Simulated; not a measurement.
**Geometry relaxation, with input and output: AsH3**

AsH3, computed with RKS PBE0-D4/def2-TZVP.

Figures and captions count atoms from 1; the log counts them from 0 in places.

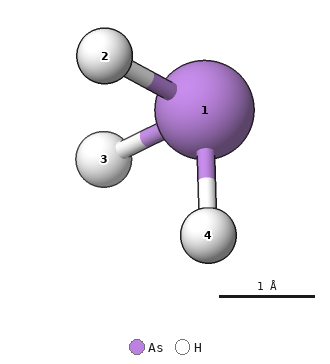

Fig. 1: The input geometry (ball-and-stick view, seen at a tilt; atoms are numbered from 1 in the order of the input).

**Input file**
```yaml
crystal:
  periodic: [false, false, false]
  atoms:
    - {symbol: As, position_ang: [-0.159966, -0.249110, 2.075024]}
    - {symbol: H, position_ang: [1.282683, -0.051711, 1.634318]}
    - {symbol: H, position_ang: [-0.567879, 1.113809, 1.536495]}
    - {symbol: H, position_ang: [0.126787, 0.321319, 3.456883]}
basis:
  gaussian: {orbitals: def2-TZVP}
hamiltonian: {xc: pbe0, dispersion: d4}
relax: {f_tol: 0.005, max_steps: 200}
```

Command:
```bash
dft run in.yaml --threads 4 --pin off --events-out ev --progress --plain --max-ram 9574MiB
```

**Output**
```
Functional definition: PBE0
  name "PBE0"
  cite "Adamo & Barone, J. Chem. Phys. 110, 6158 (1999) doi:10.1063/1.478522"
  cite "Perdew, Burke & Ernzerhof, Phys. Rev. Lett. 77, 3865 (1996) doi:10.1103/PhysRevLett.77.3865"
  parent pbe
  parameter a = 0.25
  parameter kappa = 0.804
  parameter beta = 0.06672455060314922
  exchange = (1 - a)*pbe_x(kappa = kappa, mu = beta*pi^2/3) + a*exact_x
  correlation = pbe_c(beta = beta)
555 factors; their error is unknown
mean field evaluation 1: about -60881.9000 eV, gradient 1.1e1 eV
mean field evaluation 2: about -60882.0541 eV, gradient 5.9e0 eV
mean field evaluation 4: about -60882.0955 eV, gradient 3.2e-1 eV
mean field evaluation 8: about -60882.3440 eV, gradient 1.4e-2 eV
mean field -60882.34395946 eV, -2237.3848729751 hartree, gradient 5.6e-6 eV, S^2 0.000000; 0 other end points of the search recorded, 0 dependent functions left out
the calculation of the forces begins
reference -60882.34398098 eV, -2237.3848737659 hartree; 18, 18 occupied and 48, 48 virtual orbitals, 555 factors
relax step   1: F+E_penalty+E_count = -60882.37103953 eV  Δ(F+E_penalty+E_count) = +0.000e0 eV  max|allowed force component| = 1.202e-2 eV/Å  Δτ_max = 0.0000 Å  (22 SCF iters, accepted)
these checks for a lower state are left out or cut short: starts, cluster_reference, orbital_swaps, neighbouring_geometries, increment
555 factors; their error is unknown
mean field evaluation 16: about -60882.0957 eV, gradient 1.2e-4 eV
mean field -60882.34396763 eV, -2237.3848732753 hartree, gradient 7.8e-6 eV, S^2 0.000000; 0 other end points of the search recorded, 0 dependent functions left out
the calculation of the forces begins
reference -60882.34398915 eV, -2237.3848740662 hartree; 18, 18 occupied and 48, 48 virtual orbitals, 555 factors
relax step   2: F+E_penalty+E_count = -60882.37104969 eV  Δ(F+E_penalty+E_count) = -1.016e-5 eV  max|allowed force component| = 3.481e-3 eV/Å  Δτ_max = 0.0017 Å  (28 SCF iters, accepted)
555 factors; their error is unknown
mean field evaluation 32: about -60882.0955 eV, gradient 3.2e-1 eV
mean field -60882.34396763 eV, -2237.3848732754 hartree, gradient 7.8e-6 eV, S^2 0.000000; 1 other end points of the search recorded, 0 dependent functions left out
the calculation of the forces begins
reference -60882.34398915 eV, -2237.3848740662 hartree; 18, 18 occupied and 48, 48 virtual orbitals, 555 factors
Total energy: -60882.37107121 eV, -2237.3858693136 hartree
Atom 0 at    -0.160444    -0.250241     2.074868 Å, force     0.001014     0.002248     0.003481 eV/Å
Atom 1 at     1.282529    -0.051337     1.634973 Å, force     0.001639    -0.000949    -0.001824 eV/Å
Atom 2 at    -0.567407     1.113895     1.537599 Å, force    -0.001763     0.001219    -0.003033 eV/Å
Atom 3 at     0.126947     0.321991     3.455280 Å, force    -0.000890    -0.002518     0.001376 eV/Å
Dipole moment:     0.036946     0.059565     0.011161 e Å
```

**Trajectory as extended XYZ (Å, eV, eV/Å), 2 frames, from step=1 to step=2**
```
4
Properties=species:S:1:pos:R:3:forces:R:3 step=1 energy=-60882.37104
As   -0.1600   -0.2491    2.0750   -0.0049  -0.0120   0.0118
H     1.2827   -0.0517    1.6343    0.0054   0.0032   0.0001
H    -0.5679    1.1138    1.5365    0.0001   0.0091  -0.0001
H     0.1268    0.3213    3.4569   -0.0006  -0.0003  -0.0118
4
Properties=species:S:1:pos:R:3:forces:R:3 step=2 energy=-60882.37105
As   -0.1604   -0.2502    2.0749    0.0010   0.0022   0.0035
H     1.2825   -0.0513    1.6350    0.0016  -0.0009  -0.0018
H    -0.5674    1.1139    1.5376   -0.0018   0.0012  -0.0030
H     0.1269    0.3220    3.4553   -0.0009  -0.0025   0.0014
```

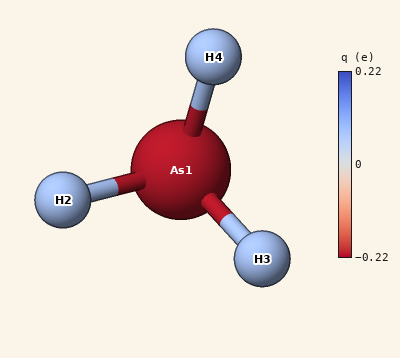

Fig. 2: Mulliken charges, as the colour of each atom (ball-and-stick view, seen at a tilt; atoms are numbered from 1 in the order of the input; Mulliken charges depend strongly on the basis). By element: As −0.21 and H +0.07 e.

**Results in brief**

- outcome: converged
- total energy: −60882.3711 eV
- mean-field energy: −60882.3440 eV
- dispersion energy: −0.0271 eV
- SCF solution under orbital rotations: stable
- largest force (length of the vector) at the end: 0.004 eV/Å
- dipole moment: 0.34 D
- hardware: 4 threads of AMD EPYC, 15 GiB of memory available, shared host
- peak memory: 0.45 GiB

Cost: the PBE0-D4/def2-TZVP relaxation behind this (4 atoms in its input) took 0.45 s on 4 threads of AMD EPYC 9R45. The machine was shared, so the time is rough. The program was a development build.
